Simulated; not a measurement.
**PtSe2: geometry relaxation (part 1 of 3)**

System: PtSe2 (slab, 6 atoms in the cell).
Method: DFT PBE+D3(BJ), scalar-relativistic, plane waves, PAW, no spin polarisation.

The structure derives from an entry of the Crystallography Open Database. The input holds or restrains some coordinates. Forces given for the steps count only the free coordinates. Figures and captions count atoms from 1; the log counts them from 0 in places.

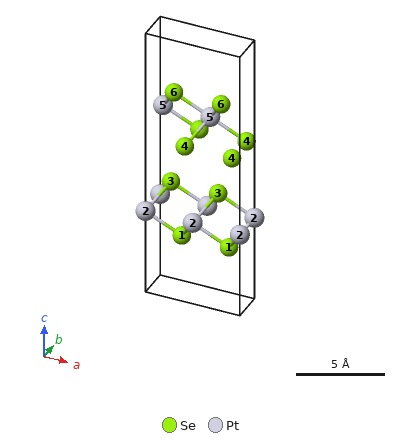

Figure 1. The input geometry (ball-and-stick view of the 2 × 1 repeat of the cell, with the vacuum cut short, seen slightly off an axis; atoms are numbered from 1 in the order of the input). An atom can appear more than once, as a periodic image.

## Input
```yaml
crystal:
  lattice:
    - [3.7069016985, 0.0, 0.0]
    - [-1.8534508492, 3.2102710402, 0.0]
    - [0.0, 0.0, 22.7988453851]
  atoms:
    - { symbol: Se, position: [0.6666666667, 0.3333333333, 0.1973784165] }
    - { symbol: Pt, position: [0.0, 0.0, 0.2556237931] }
    - { symbol: Se, position: [0.3333333333, 0.6666666667, 0.3134281294] }
    - { symbol: Se, position: [0.8333333333, 1.0, 0.4503914246] }
    - { symbol: Pt, position: [0.1666666667, 0.6666666667, 0.5082012814] }
    - { symbol: Se, position: [0.5, 1.3333333333, 0.5664437246] }
basis:
  ecutwfc: 420
kpoints:
  mp_grid: { grid: [9, 9, 1] }
hamiltonian:
  xc: pbe
  dispersion: d3bj
scf:
  occupations: { method: gaussian, width: 0.05 }
output:
  forces: true
  eigenvalues: true
  write_density: true
  write_potential: true
  elf: true
  volumetric_format: npy
relax:
  adjacent_minimum: "off"
  f_tol: 0.003
  max_steps: 20
  constraints: [{ site: 0 }, { sites: [1, 2, 3, 4, 5], fix: xy }]
efield:
  axis: 3
  dipole_correction: true
  ramp_width: 0.04
```

Run as:
```bash
dft run input.yaml --threads 1 --pin off --max-ram 3072MiB --backend cpu --events-out ev --progress --plain --runs-dir out
```

## The program's output
```
Engine: dft, x86_64-unknown-linux-gnu
Pseudopotentials: kind: paw
Pseudopotential: Se, paw, valence charge 16, recommended cutoff 420 eV (normal), Se.paw
Pseudopotential: Pt, paw, valence charge 18, recommended cutoff 420 eV (normal), Pt.paw
Functional definition: PBE
  parameter kappa = 0.804
  parameter beta = 0.06672455060314922
  exchange = pbe_x(kappa = kappa, mu = beta*pi^2/3)
  correlation = pbe_c(beta = beta)
Crystal: 6 atoms, lattice volume = 271.310 Å³
Basis set: ecut = 420 eV, 5357 PW (Γ), exchange–correlation on 50×50×320 points (8 copies of the dense FFT grid, shifted against one another)
Bands: 60, of which v1, the nominal top of the filled ones, is band 50 counted from 1 (49 counted from 0)
Symmetry: 1 space group operations
k-points: 41 of 81 (time reversal used)
Non-local potential: Se, projectors of the file, l = 0: 2, l = 1: 2, l = 2: 3, l = 3: 1
Non-local potential: Pt, projectors of the file, l = 0: 3, l = 1: 2, l = 2: 2, l = 3: 1
PAW form: soft (Blöchl's): semilocal exchange-correlation on the pseudo side does not see the compensation charge
PAW one-centre angular grid: Se, 590 points (default); XC on 64 Gauss nodes
PAW one-centre angular grid: Pt, 590 points (default); XC on 64 Gauss nodes
Initial density: superposition of atomic densities (neutral atoms: chi_scale 0, normalization atom), corrected by the library's trained network
Initial wavefunctions: pseudopotential atomic-orbital guess
Functional: x = pbe(κ = 0.804, μ = 0.2195149727645171), c = pbe(β = 0.06672455060314922)
SCF iter   1: F=—  HF=-46926.810759 eV  |F-HF|=—  |Δ(HF+E_count)|=         —  Δρ=2.15e-3  dr2=3.87e-2  ethr=1.77e-3  p=0.000 e·Å  D=7.31e-7 V/Å  ΔV_dip=-0.00 eV  dr2_dipole=1.31e-8  V_vac-E_F(+/−)=4.80/4.80 eV  ⟨swp⟩=7.8  Hψ=9824  notcnv=0  defer=25
efield: sawtooth ramp at fractional position 0.8619 (placed from the atoms, in the widest stretch of the axis that holds none; the zero of the levels goes with the place), width 0.0400; the density the first Hamiltonian is built on has a dipole p = 0.000 e·Å; the dipole correction subtracts the counter field D = 7.31e-7 V/Å, which shifts the + side's vacuum level by -0.00 eV against the − side's; the planar-averaged density in the ramp window peaks in size at 2.2e-5 e/Å³
preconditioner: auto → Resta (q_TF=auto, 2.310 Å⁻¹)  ε∞=3.5  [insulator: Δε(μ)=0.754 eV  Ē_g=9.521 eV  σ=0.050 eV  W_gap=1.00  n_scr=70 (ndim 8)  ℏωp=15.0 eV  f_vac=0.512  D(μ)=0.00/eV (n_scr^D=0)  ε∞_Penn≈3.5  vacuum switching on, ρ_ref=6.6e-3 e/Å³]
SCF iter   2: F=—  HF=-46926.810143 eV  |F-HF|=—  |Δ(HF+E_count)|=   6.16e-4  Δρ=1.64e-3  dr2=4.01e-2  ethr=3.87e-5  p=0.000 e·Å  D=2.30e-5 V/Å  ΔV_dip=-0.00 eV  dr2_dipole=9.55e-8  V_vac-E_F(+/−)=4.91/4.92 eV  ⟨swp⟩=2.0  Hψ=3775  notcnv=0  defer=245
SCF iter   3: F=—  HF=-46926.807187 eV  |F-HF|=—  |Δ(HF+E_count)|=   2.96e-3  Δρ=6.40e-4  dr2=2.49e-3  ethr=3.87e-5  p=-0.000 e·Å  D=-4.68e-6 V/Å  ΔV_dip=0.00 eV  dr2_dipole=1.27e-8  V_vac-E_F(+/−)=4.84/4.84 eV  ⟨swp⟩=2.0  Hψ=2633  notcnv=0  defer=245
SCF iter   4: F=—  HF=-46926.807462 eV  |F-HF|=—  |Δ(HF+E_count)|=   2.75e-4  Δρ=4.68e-4  dr2=9.70e-4  ethr=2.49e-6  p=0.000 e·Å  D=1.93e-5 V/Å  ΔV_dip=-0.00 eV  dr2_dipole=5.57e-8  V_vac-E_F(+/−)=4.84/4.85 eV  ⟨swp⟩=2.0  Hψ=3006  notcnv=0  defer=245
SCF iter   5: F=—  HF=-46926.807391 eV  |F-HF|=—  |Δ(HF+E_count)|=   7.06e-5  Δρ=8.46e-5  dr2=2.23e-5  ethr=9.70e-7  p=-0.000 e·Å  D=-6.90e-6 V/Å  ΔV_dip=0.00 eV  dr2_dipole=2.42e-8  V_vac-E_F(+/−)=4.84/4.84 eV  ⟨swp⟩=2.0  Hψ=2961  notcnv=0  defer=245
SCF iter   6: F=—  HF=-46926.807470 eV  |F-HF|=—  |Δ(HF+E_count)|=   7.85e-5  Δρ=3.70e-5  dr2=5.30e-6  ethr=2.23e-8  p=0.000 e·Å  D=4.74e-5 V/Å  ΔV_dip=-0.00 eV  dr2_dipole=4.61e-7  V_vac-E_F(+/−)=4.85/4.85 eV  ⟨swp⟩=2.1  Hψ=3119  notcnv=0  defer=245
SCF iter   7: F=—  HF=-46926.807476 eV  |F-HF|=—  |Δ(HF+E_count)|=   6.10e-6  Δρ=2.15e-5  dr2=7.63e-6  ethr=5.30e-9  p=-0.000 e·Å  D=-1.34e-4 V/Å  ΔV_dip=0.00 eV  dr2_dipole=4.14e-6  V_vac-E_F(+/−)=4.85/4.85 eV  ⟨swp⟩=2.1  Hψ=3119  notcnv=0  defer=245
SCF iter   8: F=—  HF=-46926.807475 eV  |F-HF|=—  |Δ(HF+E_count)|=   5.17e-7  Δρ=1.23e-5  dr2=8.57e-7  ethr=5.30e-9  p=0.000 e·Å  D=3.53e-5 V/Å  ΔV_dip=-0.00 eV  dr2_dipole=2.48e-7  V_vac-E_F(+/−)=4.85/4.85 eV  ⟨swp⟩=2.0  Hψ=2585  notcnv=0  defer=245
iter 9 did not close the SCF: its close was put off until two iterations running show no level that it waits for move by more than its bar (scf_convergence_deferred on its scf_iter line)
SCF iter   9: F=-46926.807476 eV  HF=-46926.807476 eV  |F-HF|=4.29e-8  |Δ(HF+E_count)|=   4.43e-7  Δρ=3.06e-6  dr2=3.16e-8  ethr=2.25e-10  p=0.000 e·Å  D=5.77e-6 V/Å  ΔV_dip=-0.00 eV  dr2_dipole=2.61e-9  V_vac-E_F(+/−)=4.85/4.85 eV  ⟨swp⟩=20.0  Hψ=19809  notcnv=0
iter 10 did not close the SCF: its close was put off until two iterations running show no level that it waits for move by more than its bar (scf_convergence_deferred on its scf_iter line)
SCF iter  10: F=-46926.807476 eV  HF=-46926.807476 eV  |F-HF|=8.99e-9  |Δ(HF+E_count)|=   5.34e-8  Δρ=1.11e-6  dr2=3.32e-9  ethr=3.16e-11  p=0.000 e·Å  D=2.77e-6 V/Å  ΔV_dip=-0.00 eV  dr2_dipole=9.08e-11  V_vac-E_F(+/−)=4.85/4.85 eV  ⟨swp⟩=8.8  Hψ=15026  notcnv=0
SCF iter  11: F=-46926.807476 eV  HF=-46926.807476 eV  |F-HF|=6.04e-10  |Δ(HF+E_count)|=   1.02e-8  Δρ=4.76e-7  dr2=1.26e-9  ethr=3.32e-12  p=0.000 e·Å  D=2.02e-6 V/Å  ΔV_dip=-0.00 eV  dr2_dipole=7.63e-12  V_vac-E_F(+/−)=4.85/4.85 eV  ⟨swp⟩=7.6  Hψ=14418  notcnv=0
SCF 1 converged in 11 iterations: F = -46926.807476 eV  dr2 = 1.26e-9
  greatest PAW one-centre occupation: 1.000 electrons in one spin orbital (limit 2), on the Pt atom at site 1 (counted from 0), in its partial waves of l = 0
relax step   1: F+E_penalty+E_count = -46926.80747597 eV  Δ(F+E_penalty+E_count) = +0.000e0 eV  max|allowed force component| = 6.274e-2 eV/Å  Δτ_max = 0.0000 Å  (11 SCF iters, dr2 threshold 2.25e-7 eV, accepted)
Initial density: handed on by an earlier stage of this run
Initial wavefunctions: those handed on with the density
iter 1 solved again at ethr=1.84e-4 eV; its pass at ethr=3.10e-3 eV (dr2=1.84e-1 eV) is discarded
SCF iter   1: F=—  HF=-46926.812980 eV  |F-HF|=—  |Δ(HF+E_count)|=         —  Δρ=1.74e-2  dr2=1.83e-1  ethr=1.84e-4  p=-0.000 e·Å  D=-1.08e-5 V/Å  ΔV_dip=0.00 eV  dr2_dipole=4.10e-4  V_vac-E_F(+/−)=4.78/4.78 eV  ⟨swp⟩=1.9  Hψ=8686  notcnv=0  defer=246
efield: sawtooth ramp at fractional position 0.8619 (handed on by an earlier solve), width 0.0400; the density the first Hamiltonian is built on has a dipole p = -0.000 e·Å; the dipole correction subtracts the counter field D = -1.08e-5 V/Å, which shifts the + side's vacuum level by +0.00 eV against the − side's; the planar-averaged density in the ramp window peaks in size at 1.5e-5 e/Å³
preconditioner: auto → Resta (q_TF=auto, 2.310 Å⁻¹)  ε∞=3.5  [insulator: Δε(μ)=0.590 eV  Ē_g=9.532 eV  σ=0.050 eV  W_gap=1.00  n_scr=70 (ndim 8)  ℏωp=15.0 eV  f_vac=0.518  D(μ)=0.00/eV (n_scr^D=0)  ε∞_Penn≈3.5  vacuum switching on, ρ_ref=6.6e-3 e/Å³]
SCF iter   2: F=—  HF=-46926.806562 eV  |F-HF|=—  |Δ(HF+E_count)|=   6.42e-3  Δρ=8.88e-3  dr2=5.02e-2  ethr=1.83e-4  p=0.005 e·Å  D=3.25e-3 V/Å  ΔV_dip=-0.07 eV  dr2_dipole=1.78e-3  V_vac-E_F(+/−)=4.76/4.84 eV  ⟨swp⟩=2.0  Hψ=2986  notcnv=0  defer=246
SCF iter   3: F=—  HF=-46926.822584 eV  |F-HF|=—  |Δ(HF+E_count)|=   1.60e-2  Δρ=3.48e-3  dr2=1.38e-1  ethr=5.02e-5  p=-0.020 e·Å  D=-1.33e-2 V/Å  ΔV_dip=0.30 eV  dr2_dipole=5.66e-2  V_vac-E_F(+/−)=4.90/4.59 eV  ⟨swp⟩=2.0  Hψ=4223  notcnv=0  defer=246  recentre
SCF iter   4: F=—  HF=-46926.809773 eV  |F-HF|=—  |Δ(HF+E_count)|=   1.28e-2  Δρ=9.33e-4  dr2=7.23e-3  ethr=5.02e-5  p=0.007 e·Å  D=4.74e-3 V/Å  ΔV_dip=-0.11 eV  dr2_dipole=3.82e-3  V_vac-E_F(+/−)=4.73/4.84 eV  ⟨swp⟩=2.0  Hψ=3176  notcnv=0  defer=246
SCF iter   5: F=—  HF=-46926.809161 eV  |F-HF|=—  |Δ(HF+E_count)|=   6.12e-4  Δρ=4.07e-4  dr2=4.88e-4  ethr=7.23e-6  p=0.000 e·Å  D=2.93e-4 V/Å  ΔV_dip=-0.01 eV  dr2_dipole=3.30e-5  V_vac-E_F(+/−)=4.78/4.79 eV  ⟨swp⟩=1.9  Hψ=2723  notcnv=0  defer=246
SCF iter   6: F=—  HF=-46926.809217 eV  |F-HF|=—  |Δ(HF+E_count)|=   5.59e-5  Δρ=1.83e-4  dr2=5.20e-4  ethr=4.88e-7  p=0.001 e·Å  D=5.75e-4 V/Å  ΔV_dip=-0.01 eV  dr2_dipole=1.20e-5  V_vac-E_F(+/−)=4.78/4.79 eV  ⟨swp⟩=2.0  Hψ=3061  notcnv=0  defer=246
SCF iter   7: F=—  HF=-46926.809182 eV  |F-HF|=—  |Δ(HF+E_count)|=   3.47e-5  Δρ=9.19e-5  dr2=1.49e-5  ethr=4.88e-7  p=0.001 e·Å  D=3.70e-4 V/Å  ΔV_dip=-0.01 eV  dr2_dipole=2.99e-7  V_vac-E_F(+/−)=4.78/4.79 eV  ⟨swp⟩=2.0  Hψ=2451  notcnv=0  defer=246
SCF iter   8: F=—  HF=-46926.809259 eV  |F-HF|=—  |Δ(HF+E_count)|=   7.73e-5  Δρ=3.87e-5  dr2=7.08e-6  ethr=1.49e-8  p=0.000 e·Å  D=1.85e-4 V/Å  ΔV_dip=-0.00 eV  dr2_dipole=2.58e-8  V_vac-E_F(+/−)=4.79/4.79 eV  ⟨swp⟩=2.0  Hψ=3111  notcnv=0  defer=246
SCF iter   9: F=—  HF=-46926.809260 eV  |F-HF|=—  |Δ(HF+E_count)|=   2.56e-7  Δρ=1.36e-5  dr2=7.60e-7  ethr=7.08e-9  p=0.000 e·Å  D=1.50e-4 V/Å  ΔV_dip=-0.00 eV  dr2_dipole=2.65e-10  V_vac-E_F(+/−)=4.79/4.79 eV  ⟨swp⟩=2.0  Hψ=2951  notcnv=0  defer=246
SCF iter  10: F=-46926.809260 eV  HF=-46926.809260 eV  |F-HF|=1.05e-7  |Δ(HF+E_count)|=   3.54e-7  Δρ=5.57e-6  dr2=6.61e-8  ethr=2.46e-10  p=0.000 e·Å  D=1.24e-4 V/Å  ΔV_dip=-0.00 eV  dr2_dipole=1.92e-9  V_vac-E_F(+/−)=4.79/4.79 eV  ⟨swp⟩=18.9  Hψ=19543  notcnv=0
SCF 2 converged in 10 iterations: F = -46926.809260 eV  dr2 = 6.61e-8
  greatest PAW one-centre occupation: 1.000 electrons in one spin orbital (limit 2), on the Pt atom at site 4 (counted from 0), in its partial waves of l = 0
relax step   2: F+E_penalty+E_count = -46926.80926008 eV  Δ(F+E_penalty+E_count) = -1.784e-3 eV  max|allowed force component| = 1.491e-1 eV/Å  Δτ_max = 0.1949 Å  (10 SCF iters, dr2 threshold 2.46e-7 eV, accepted)
SCF iter   1: F=—  HF=-46926.812126 eV  |F-HF|=—  |Δ(HF+E_count)|=         —  Δρ=2.36e-3  dr2=3.44e-3  ethr=3.66e-5  p=0.000 e·Å  D=1.22e-4 V/Å  ΔV_dip=-0.00 eV  dr2_dipole=1.49e-5  V_vac-E_F(+/−)=4.80/4.80 eV  ⟨swp⟩=2.2  Hψ=4242  notcnv=0  defer=246
efield: sawtooth ramp at fractional position 0.8619 (handed on by an earlier solve), width 0.0400; the density the first Hamiltonian is built on has a dipole p = 0.000 e·Å; the dipole correction subtracts the counter field D = 1.22e-4 V/Å, which shifts the + side's vacuum level by -0.00 eV against the − side's; the planar-averaged density in the ramp window peaks in size at 2.1e-5 e/Å³
preconditioner: auto → Resta (q_TF=auto, 2.310 Å⁻¹)  ε∞=3.4  [insulator: Δε(μ)=0.628 eV  Ē_g=9.559 eV  σ=0.050 eV  W_gap=1.00  n_scr=70 (ndim 8)  ℏωp=15.0 eV  f_vac=0.518  D(μ)=0.00/eV (n_scr^D=0)  ε∞_Penn≈3.4  vacuum switching on, ρ_ref=6.6e-3 e/Å³]
SCF iter   2: F=—  HF=-46926.811917 eV  |F-HF|=—  |Δ(HF+E_count)|=   2.09e-4  Δρ=1.23e-3  dr2=9.56e-4  ethr=3.44e-6  p=-0.001 e·Å  D=-5.20e-4 V/Å  ΔV_dip=0.01 eV  dr2_dipole=3.11e-5  V_vac-E_F(+/−)=4.80/4.79 eV  ⟨swp⟩=2.0  Hψ=3244  notcnv=0  defer=246
SCF iter   3: F=—  HF=-46926.812248 eV  |F-HF|=—  |Δ(HF+E_count)|=   3.31e-4  Δρ=4.36e-4  dr2=2.58e-3  ethr=9.56e-7  p=0.003 e·Å  D=1.89e-3 V/Å  ΔV_dip=-0.04 eV  dr2_dipole=9.63e-4  V_vac-E_F(+/−)=4.78/4.83 eV  ⟨swp⟩=2.0  Hψ=4018  notcnv=0  defer=246
SCF iter   4: F=—  HF=-46926.812018 eV  |F-HF|=—  |Δ(HF+E_count)|=   2.30e-4  Δρ=1.52e-4  dr2=2.76e-4  ethr=9.56e-7  p=-0.001 e·Å  D=-7.95e-4 V/Å  ΔV_dip=0.02 eV  dr2_dipole=1.30e-4  V_vac-E_F(+/−)=4.81/4.79 eV  ⟨swp⟩=2.0  Hψ=2809  notcnv=0  defer=246
SCF iter   5: F=—  HF=-46926.811988 eV  |F-HF|=—  |Δ(HF+E_count)|=   3.03e-5  Δρ=4.41e-5  dr2=9.72e-6  ethr=2.76e-7  p=-0.000 e·Å  D=-5.16e-5 V/Å  ΔV_dip=0.00 eV  dr2_dipole=3.62e-8  V_vac-E_F(+/−)=4.80/4.80 eV  ⟨swp⟩=2.0  Hψ=2459  notcnv=0  defer=246
SCF iter   6: F=—  HF=-46926.811989 eV  |F-HF|=—  |Δ(HF+E_count)|=   1.68e-6  Δρ=3.28e-5  dr2=1.75e-5  ethr=9.72e-9  p=-0.000 e·Å  D=-9.50e-5 V/Å  ΔV_dip=0.00 eV  dr2_dipole=7.34e-7  V_vac-E_F(+/−)=4.80/4.80 eV  ⟨swp⟩=2.0  Hψ=3079  notcnv=0  defer=246
SCF iter   7: F=-46926.811988 eV  HF=-46926.811988 eV  |F-HF|=1.18e-7  |Δ(HF+E_count)|=   1.25e-6  Δρ=8.36e-6  dr2=2.12e-7  ethr=1.39e-9  p=-0.000 e·Å  D=-3.34e-5 V/Å  ΔV_dip=0.00 eV  dr2_dipole=2.80e-9  V_vac-E_F(+/−)=4.80/4.80 eV  ⟨swp⟩=17.4  Hψ=20608  notcnv=0
SCF 3 converged in 7 iterations: F = -46926.811988 eV  dr2 = 2.12e-7
relax step   3: F+E_penalty+E_count = -46926.81198808 eV  Δ(F+E_penalty+E_count) = -2.728e-3 eV  max|allowed force component| = 8.703e-3 eV/Å  Δτ_max = 0.0285 Å  (7 SCF iters, dr2 threshold 1.39e-6 eV, accepted)
SCF iter   1: F=—  HF=-46926.812302 eV  |F-HF|=—  |Δ(HF+E_count)|=         —  Δρ=2.24e-3  dr2=2.84e-3  ethr=2.59e-5  p=-0.000 e·Å  D=-3.18e-5 V/Å  ΔV_dip=0.00 eV  dr2_dipole=1.91e-6  V_vac-E_F(+/−)=4.81/4.81 eV  ⟨swp⟩=2.1  Hψ=4226  notcnv=0  defer=246
efield: sawtooth ramp at fractional position 0.8619 (handed on by an earlier solve), width 0.0400; the density the first Hamiltonian is built on has a dipole p = -0.000 e·Å; the dipole correction subtracts the counter field D = -3.18e-5 V/Å, which shifts the + side's vacuum level by +0.00 eV against the − side's; the planar-averaged density in the ramp window peaks in size at 2.3e-5 e/Å³
preconditioner: auto → Resta (q_TF=auto, 2.310 Å⁻¹)  ε∞=3.4  [insulator: Δε(μ)=0.643 eV  Ē_g=9.557 eV  σ=0.050 eV  W_gap=1.00  n_scr=70 (ndim 8)  ℏωp=15.0 eV  f_vac=0.517  D(μ)=0.00/eV (n_scr^D=0)  ε∞_Penn≈3.4  vacuum switching on, ρ_ref=6.6e-3 e/Å³]
SCF iter   2: F=—  HF=-46926.812132 eV  |F-HF|=—  |Δ(HF+E_count)|=   1.70e-4  Δρ=1.17e-3  dr2=7.28e-4  ethr=2.84e-6  p=-0.000 e·Å  D=-2.78e-4 V/Å  ΔV_dip=0.01 eV  dr2_dipole=1.92e-6  V_vac-E_F(+/−)=4.81/4.80 eV  ⟨swp⟩=2.0  Hψ=3257  notcnv=0  defer=246
SCF iter   3: F=—  HF=-46926.812212 eV  |F-HF|=—  |Δ(HF+E_count)|=   7.93e-5  Δρ=1.99e-4  dr2=5.25e-4  ethr=7.28e-7  p=0.001 e·Å  D=5.47e-4 V/Å  ΔV_dip=-0.01 eV  dr2_dipole=9.18e-5  V_vac-E_F(+/−)=4.80/4.82 eV  ⟨swp⟩=2.0  Hψ=4018  notcnv=0  defer=246
SCF iter   4: F=—  HF=-46926.812162 eV  |F-HF|=—  |Δ(HF+E_count)|=   4.99e-5  Δρ=7.31e-5  dr2=3.66e-5  ethr=5.25e-7  p=-0.000 e·Å  D=-3.27e-4 V/Å  ΔV_dip=0.01 eV  dr2_dipole=1.27e-5  V_vac-E_F(+/−)=4.81/4.80 eV  ⟨swp⟩=2.0  Hψ=2537  notcnv=0  defer=246
SCF iter   5: F=—  HF=-46926.812160 eV  |F-HF|=—  |Δ(HF+E_count)|=   2.21e-6  Δρ=4.52e-5  dr2=1.64e-5  ethr=3.66e-8  p=0.000 e·Å  D=5.48e-5 V/Å  ΔV_dip=-0.00 eV  dr2_dipole=4.06e-6  V_vac-E_F(+/−)=4.81/4.81 eV  ⟨swp⟩=2.0  Hψ=2888  notcnv=0  defer=246
SCF iter   6: F=—  HF=-46926.812149 eV  |F-HF|=—  |Δ(HF+E_count)|=   1.05e-5  Δρ=1.97e-5  dr2=2.83e-6  ethr=1.64e-8  p=-0.000 e·Å  D=-7.60e-5 V/Å  ΔV_dip=0.00 eV  dr2_dipole=1.57e-7  V_vac-E_F(+/−)=4.81/4.81 eV  ⟨swp⟩=2.0  Hψ=2549  notcnv=0  defer=246
SCF iter   7: F=—  HF=-46926.812220 eV  |F-HF|=—  |Δ(HF+E_count)|=   7.10e-5  Δρ=9.45e-6  dr2=2.00e-7  ethr=2.83e-9  p=-0.000 e·Å  D=-3.97e-5 V/Å  ΔV_dip=0.00 eV  dr2_dipole=9.14e-10  V_vac-E_F(+/−)=4.81/4.81 eV  ⟨swp⟩=2.0  Hψ=3074  notcnv=0  defer=246
SCF iter   8: F=—  HF=-46926.812220 eV  |F-HF|=—  |Δ(HF+E_count)|=   1.36e-7  Δρ=2.82e-6  dr2=4.08e-8  ethr=2.00e-10  p=-0.000 e·Å  D=-1.51e-5 V/Å  ΔV_dip=0.00 eV  dr2_dipole=1.43e-9  V_vac-E_F(+/−)=4.81/4.81 eV  ⟨swp⟩=2.0  Hψ=3011  notcnv=0  defer=246
SCF iter   9: F=-46926.812220 eV  HF=-46926.812220 eV  |F-HF|=2.65e-9  |Δ(HF+E_count)|=   2.30e-8  Δρ=1.30e-6  dr2=8.00e-9  ethr=9.00e-12  p=-0.000 e·Å  D=-6.96e-6 V/Å  ΔV_dip=0.00 eV  dr2_dipole=7.10e-11  V_vac-E_F(+/−)=4.81/4.81 eV  ⟨swp⟩=17.0  Hψ=17807  notcnv=0
SCF 4 converged in 9 iterations: F = -46926.812220 eV  dr2 = 8.00e-9
relax step   4: F+E_penalty+E_count = -46926.81222022 eV  Δ(F+E_penalty+E_count) = -2.321e-4 eV  max|allowed force component| = 4.160e-3 eV/Å  Δτ_max = 0.0234 Å  (9 SCF iters, accepted)
```

Time and hardware: the PBE+D3(BJ) relaxation behind this (6 atoms in its input) took 4.4 min of wall time on one thread of AMD EPYC 7R43 (Zen 3), with a peak memory of 0.81 GiB. The host was shared, and the program was a development build.
